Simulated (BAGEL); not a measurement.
# C3H6O (acetone): HF/6-31G(d) (density fitting with qzvpp-jkfit, spherical functions)

What is the energy change on altering one bond length of C3H6O (acetone) at HF/6-31G* (density fitting with qzvpp-jkfit, spherical functions)? 

The results are computed with BAGEL 1.2.2.

3 further runs of the same task are left out: 3 set aside as unsound or not needed. Runs told in other sessions of the task aren't counted.

**Experimental background.**

From NIST CCCBDB, for the gas: dipole moment 2.88 D.

The results are compared with them further down.

### Step 1. The molecule

C3H6O has 10 atoms, charge 0, and is taken as a singlet. SMILES: `CC(C)=O`. Geometry: relaxed at PBE0-D4/def2-TZVP.

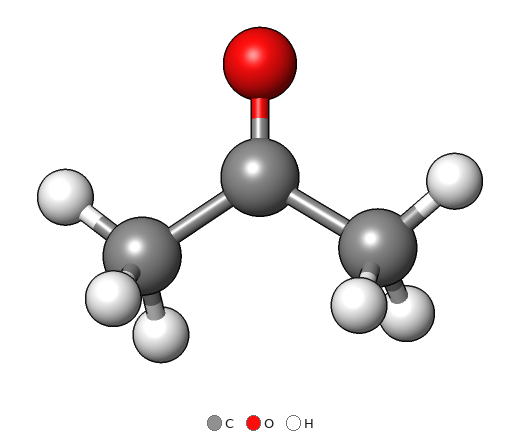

The structure, seen from a chosen angle (carbon grey, oxygen red, hydrogen white).

### Step 2. The energy at HF/6-31G(d) (density fitting with qzvpp-jkfit, spherical functions)

calc.json

```json
{ "bagel" : [

{
  "title" : "molecule",
  "basis" : "6-31gs.json",
  "df_basis" : "qzvpp-jkfit",
  "angstrom" : true,
  "geometry" : [
    { "atom" : "C", "xyz" : [      -0.763500,       0.843700,      -0.605500 ] },
    { "atom" : "C", "xyz" : [       0.498000,       0.046700,      -0.400600 ] },
    { "atom" : "C", "xyz" : [       0.525100,      -0.866200,       0.797100 ] },
    { "atom" : "O", "xyz" : [       1.435000,       0.134800,      -1.154100 ] },
    { "atom" : "H", "xyz" : [      -1.637300,       0.186500,      -0.611300 ] },
    { "atom" : "H", "xyz" : [      -0.898500,       1.540800,       0.227000 ] },
    { "atom" : "H", "xyz" : [      -0.707800,       1.399400,      -1.539600 ] },
    { "atom" : "H", "xyz" : [      -0.233900,      -1.646100,       0.683600 ] },
    { "atom" : "H", "xyz" : [       1.506700,      -1.325600,       0.895800 ] },
    { "atom" : "H", "xyz" : [       0.276100,      -0.314000,       1.707400 ] }
  ]
},

{ "title" : "hf" },

{ "title" : "print", "file" : "orbitals.molden", "orbitals" : true }

]}
```

The basis set 6-31G* is read from a file made from the Basis Set Exchange's data (not shown).

Run with:

```sh
$ BAGEL_NUM_THREADS=1 BAGEL calc.json > calc.out
```

The program printed:

```text
* using 1 threads per process

  ===============================================================
  ===============================================================

  *** Geometry ***

  { "atom" : "C", "xyz" : [     -1.442806,      1.594362,     -1.144229 ] },
  { "atom" : "C", "xyz" : [      0.941084,      0.088250,     -0.757024 ] },
  { "atom" : "C", "xyz" : [      0.992295,     -1.636881,      1.506301 ] },
  { "atom" : "O", "xyz" : [      2.711757,      0.254735,     -2.180933 ] },
  { "atom" : "H", "xyz" : [     -3.094049,      0.352434,     -1.155190 ] },
  { "atom" : "H", "xyz" : [     -1.697919,      2.911690,      0.428968 ] },
  { "atom" : "H", "xyz" : [     -1.337548,      2.644483,     -2.909422 ] },
  { "atom" : "H", "xyz" : [     -0.442007,     -3.110678,      1.291817 ] },
  { "atom" : "H", "xyz" : [      2.847250,     -2.505021,      1.692817 ] },
  { "atom" : "H", "xyz" : [      0.521753,     -0.593374,      3.226518 ] },

  Number of auxiliary basis functions:      410

  Since a DF basis is specified, we compute 2- and 3-index integrals:
    o Being stored without compression. Storage requirement is 0.015 GB

  Number of basis functions:       68
  Number of electrons      :       32

    * METHOD: MOLECULE                             0.17

  *** RHF ***

  === Nuclear Repulsion ===
   119.9187136034

      * DIIS with orbital gradients will be used.

  === RHF iteration (6-31gs.json) ===
      0       -191.74502293          0.02316782           0.04
      1       -191.87387108          0.01688386           0.04
      2       -191.95677896          0.00269640           0.04
      3       -191.96004806          0.00088718           0.04
      4       -191.96046242          0.00024188           0.03
      5       -191.96053144          0.00008234           0.04
      6       -191.96053838          0.00001815           0.04
      7       -191.96053866          0.00000355           0.04
      8       -191.96053866          0.00000096           0.04
      9       -191.96053866          0.00000023           0.04
     10       -191.96053866          0.00000012           0.04
     11       -191.96053866          0.00000003           0.04
     12       -191.96053866          0.00000001           0.04
     13       -191.96053866          0.00000001           0.04
    * SCF iteration converged.

    * Permanent dipole moment:
           (    0.981110,     0.092109,    -0.789104) a.u.

    * METHOD: HF                                   0.64

    * METHOD: PRINT                                0.01

  ===============================================================
```

Wall time 0.95 s (1 thread of Arm Neoverse V1, shared host).

### Step 3. The distorted shape at the same level

hf.json

```json
{ "bagel": [

{
  "title": "molecule",
  "basis": "6-31gs.json",
  "df_basis": "qzvpp-jkfit",
  "angstrom": "true",
  "geometry": [
    { "atom": "C", "xyz": [      -1.141923,       1.082783,      -0.666966 ] },
    { "atom": "C", "xyz": [       0.498000,       0.046700,      -0.400600 ] },
    { "atom": "C", "xyz": [       0.525100,      -0.866200,       0.797100 ] },
    { "atom": "O", "xyz": [       1.435000,       0.134800,      -1.154100 ] },
    { "atom": "H", "xyz": [      -2.015723,       0.425583,      -0.672766 ] },
    { "atom": "H", "xyz": [      -1.276923,       1.779883,       0.165534 ] },
    { "atom": "H", "xyz": [      -1.086223,       1.638483,      -1.601066 ] },
    { "atom": "H", "xyz": [      -0.233900,      -1.646100,       0.683600 ] },
    { "atom": "H", "xyz": [       1.506700,      -1.325600,       0.895800 ] },
    { "atom": "H", "xyz": [       0.276100,      -0.314000,       1.707400 ] }
  ]
},

{
  "title": "hf"
},

{
  "title": "print",
  "file": "orbitals.molden",
  "orbitals": "true"
}

]}
```

The basis set 6-31G* is read from a file made from the Basis Set Exchange's data (not shown).

Run with:

```sh
$ BAGEL_NUM_THREADS=1 BAGEL hf.json > hf.out
```

The program printed:

```text
* using 1 threads per process

  ===============================================================
  ===============================================================

  *** Geometry ***

  { "atom" : "C", "xyz" : [     -2.157922,      2.046163,     -1.260383 ] },
  { "atom" : "C", "xyz" : [      0.941084,      0.088250,     -0.757024 ] },
  { "atom" : "C", "xyz" : [      0.992295,     -1.636881,      1.506301 ] },
  { "atom" : "O", "xyz" : [      2.711757,      0.254735,     -2.180933 ] },
  { "atom" : "H", "xyz" : [     -3.809164,      0.804235,     -1.271343 ] },
  { "atom" : "H", "xyz" : [     -2.413035,      3.363491,      0.312814 ] },
  { "atom" : "H", "xyz" : [     -2.052664,      3.096284,     -3.025576 ] },
  { "atom" : "H", "xyz" : [     -0.442007,     -3.110678,      1.291817 ] },
  { "atom" : "H", "xyz" : [      2.847250,     -2.505021,      1.692817 ] },
  { "atom" : "H", "xyz" : [      0.521753,     -0.593374,      3.226518 ] },

  Number of auxiliary basis functions:      410

  Since a DF basis is specified, we compute 2- and 3-index integrals:
    o Being stored without compression. Storage requirement is 0.015 GB

  Number of basis functions:       68
  Number of electrons      :       32

    * METHOD: MOLECULE                             0.16

  *** RHF ***

  === Nuclear Repulsion ===
   112.3157520505

      * DIIS with orbital gradients will be used.

  === RHF iteration (6-31gs.json) ===
      0       -191.69440771          0.02359115           0.04
      1       -191.80301325          0.01857830           0.04
      2       -191.90014182          0.00265657           0.04
      3       -191.90347523          0.00083384           0.04
      4       -191.90394545          0.00028806           0.04
      5       -191.90404066          0.00011643           0.04
      6       -191.90405212          0.00005817           0.04
      7       -191.90405504          0.00001210           0.04
      8       -191.90405513          0.00000339           0.04
      9       -191.90405514          0.00000164           0.04
     10       -191.90405514          0.00000043           0.04
     11       -191.90405514          0.00000018           0.04
     12       -191.90405514          0.00000005           0.04
     13       -191.90405514          0.00000002           0.04
     14       -191.90405514          0.00000001           0.04
    * SCF iteration converged.

    * Permanent dipole moment:
           (    0.849907,     0.191118,    -0.826669) a.u.

    * METHOD: HF                                   0.66

    * METHOD: PRINT                                0.01

  ===============================================================
```

Wall time 0.97 s (1 thread of Arm Neoverse V1, shared host).

### Step 4. Outcome

At HF/6-31G* (density fitting with qzvpp-jkfit, spherical functions):

| quantity | value |
| --- | --- |
| first shape: total energy | -191.96054 Eh |
| first shape: dipole moment | 3.21 D |
| first shape: HOMO energy | -11.14 eV |
| first shape: LUMO energy | 4.46 eV |
| first shape: HOMO–LUMO gap | 15.59 eV |
| distorted shape: total energy | -191.90406 Eh |
| distorted shape: dipole moment | 3.05 D |
| distorted shape: HOMO energy | -10.15 eV |
| distorted shape: LUMO energy | 4.40 eV |
| distorted shape: HOMO–LUMO gap | 14.55 eV |
| energy change with the C1–C2 bond stretched from 1.506 to 1.958 Å | 1.537 eV |

In words: With the C1–C2 bond stretched from 1.506 to 1.958 Å the energy rises by 1.54 eV (148 kJ/mol). The first shape isn't relaxed at this level, so the change isn't measured from a minimum. Experiment gives 2.88 D for the dipole moment (NIST CCCBDB), so the computed value is 0.33 D (11 %) too high.
